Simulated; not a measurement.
# AlN (F-43m): scan of the energy under strain from a Python script

Aim: a scan of the energy under strain, for AlN (F-43m), run from a script.

Program: an electronic-structure code, driven from Python. Level of theory: DFT PBE, plane waves, PAW. These are calculated values, not measurements.

**1. The structure**

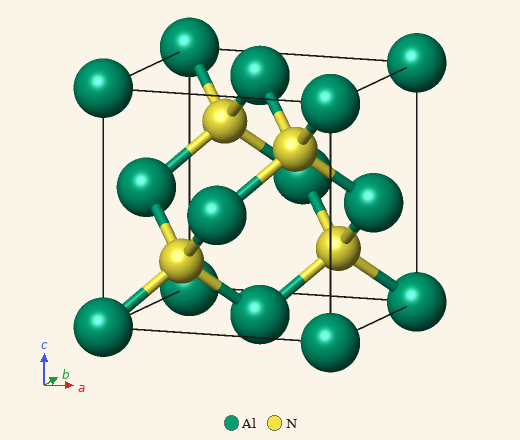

The structure that the script starts from, seen slightly off an axis (aluminium teal, nitrogen yellow). The cell is the conventional one. Atoms on cell faces are repeated.

No structure file is read: the coordinates are typed or built in the script.

**2. The code**

The input, aln_strain.py:

```python
"""Energy of AlN under uniaxial strain, ions carried with the cell."""

import argparse

import dft as az
import matplotlib.pyplot as plt
import numpy as np

parser = argparse.ArgumentParser(description="Energy of AlN under uniaxial strain, ions carried with the cell.")
parser.add_argument("--functional", required=True, help="exchange-correlation functional")
parser.add_argument("--filling", default="fermi_dirac", help="how the bands are filled")
parser.add_argument("--sigma", type=float, default=0.05, help="smearing width (eV)")
parser.add_argument("--ecut", type=float, default=520.0, help="plane-wave cutoff (eV)")
parser.add_argument("--kmesh", type=int, nargs=3, default=[8, 8, 8], help="k-point sampling")
args = parser.parse_args()

vectors0 = np.array([
    [0.0, 2.183994, 2.183994],
    [2.183994, 0.0, 2.183994],
    [2.183994, 2.183994, 0.0],
])
sites = [
    ("Al", [0.0, 0.0, 0.0]),
    ("N", [0.75, 0.75, 0.75]),
]


def build(cell):
    crystal = az.Crystal(lattice=az.Lattice.of(cell))
    for symbol, position in sites:
        crystal = crystal.atom(symbol, position)
    return crystal


def main() -> None:
    # clamped ions: the fractional positions stay as typed
    values = np.linspace(-0.03, 0.03, 5)
    energies = []
    for d in values:
        strain = np.diag([0, 0, d])
        cell = vectors0 @ (np.eye(3) + strain)
        setup = (
            build(cell).calculation()
            .functional(args.functional)
            .occupations(args.filling, width=args.sigma)  # the run then minimises F = E - TS
            .basis(args.ecut)  # a bare number is in eV
            .kpoints(*args.kmesh)
        )
        r = setup.run().report
        energies.append(r["free_energy_ev"] / len(sites))
        print(f"d = {d:+.4f}  F = {energies[-1]:.5f} eV/atom")
    energies = np.array(energies)

    for value, e in zip(values, energies):
        print(f"strain {value:7.3f}   E - Emin = {1000 * (e - energies.min()):9.3f} meV/atom")
    plt.figure(figsize=(4.5, 3))
    plt.plot(values, 1000 * (energies - energies.min()), "o-")
    plt.xlabel("strain")
    plt.ylabel("meV/atom")
    plt.tight_layout()
    plt.savefig("strain.png", dpi=100)
    curvature = 2 * np.polyfit(values, energies, 3)[1]
    volume = abs(np.linalg.det(vectors0)) / len(sites)
    print(f"d2E/dd2 over the volume: {curvature / volume * 160.21766:.1f} GPa")


if __name__ == "__main__":
    main()
```

**3. The input behind the calls**

The engine receives this input (first run):

```yaml
crystal:
  lattice:
    - [0.0, 2.183994, 2.11847418]
    - [2.183994, 0.0, 2.11847418]
    - [2.183994, 2.183994, 0.0]
  atoms:
    - { symbol: Al, position: [0.0, 0.0, 0.0] }
    - { symbol: "N", position: [0.75, 0.75, 0.75] }
basis:
  ecutwfc: 520.0
kpoints:
  mp_grid:
    grid: [8, 8, 8]
hamiltonian:
  xc: pbe
scf:
  occupations:
    method: fermi_dirac
    width: 0.05
```

**4. Launch**

The run is started by

```console
python aln_strain.py --functional pbe
```

Standard output:

```text
d = -0.0300  F = -462.08580 eV/atom
d = -0.0150  F = -462.09713 eV/atom
d = +0.0000  F = -462.10406 eV/atom
d = +0.0150  F = -462.10662 eV/atom
d = +0.0300  F = -462.10487 eV/atom
strain  -0.030   E - Emin =    20.818 meV/atom
strain  -0.015   E - Emin =     9.487 meV/atom
strain   0.000   E - Emin =     2.562 meV/atom
strain   0.015   E - Emin =     0.000 meV/atom
strain   0.030   E - Emin =     1.753 meV/atom
d2E/dd2 over the volume: 298.1 GPa
```

It took 5.8 s on 1 thread of Arm Neoverse V2, shared host; peak memory 0.37 GiB.

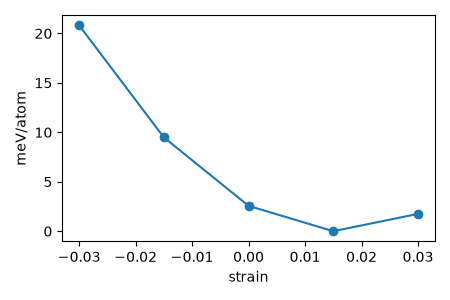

strain.png, as the script drew it.

**5. What changed from run to run**

The engine's inputs for some of the other runs:

Run 2, against run 1:

```diff
@@ -3,2 +3,2 @@
-    - [0.0, 2.183994, 2.11847418]
-    - [2.183994, 0.0, 2.11847418]
+    - [0.0, 2.183994, 2.15123409]
+    - [2.183994, 0.0, 2.15123409]
```

Run 3, against run 1:

```diff
@@ -3,2 +3,2 @@
-    - [0.0, 2.183994, 2.11847418]
-    - [2.183994, 0.0, 2.11847418]
+    - [0.0, 2.183994, 2.183994]
+    - [2.183994, 0.0, 2.183994]
```

Run 5, against run 1:

```diff
@@ -3,2 +3,2 @@
-    - [0.0, 2.183994, 2.11847418]
-    - [2.183994, 0.0, 2.11847418]
+    - [0.0, 2.183994, 2.24951382]
+    - [2.183994, 0.0, 2.24951382]
```

**6. The engine's runs**

From the records of these 5 runs:

```tsv
run	strain	energy from run 4 (meV/atom)	SCF cycles	CPU time (s)
1	-0.030	20.82	6	1
2	-0.015	9.49	6	0.94
3	0.000	2.56	6	0.5
4	0.015	0.00	6	0.97
5	0.030	1.75	6	1
```

**7. Summary of results**

| quantity | value |
| --- | --- |
| curvature under the strain | 298.1 GPa |
| runs compared | 5 |
| range of energy | 20.82 meV/atom |
| lowest point, strain | 0.015 |

In words: Against the unstrained cell the energy per atom changes by +18.26 meV at one end of the scan and -0.81 meV at the other, and its second derivative over the volume is 298.1 GPa. Caveats:
- The curvature belongs to this strain pattern and to the cell's stress; it equals a single elastic constant only for simple patterns.
- This cell is a computed structure, which may not be the phase found in nature.
- The ions keep their fractional positions (clamped ions).
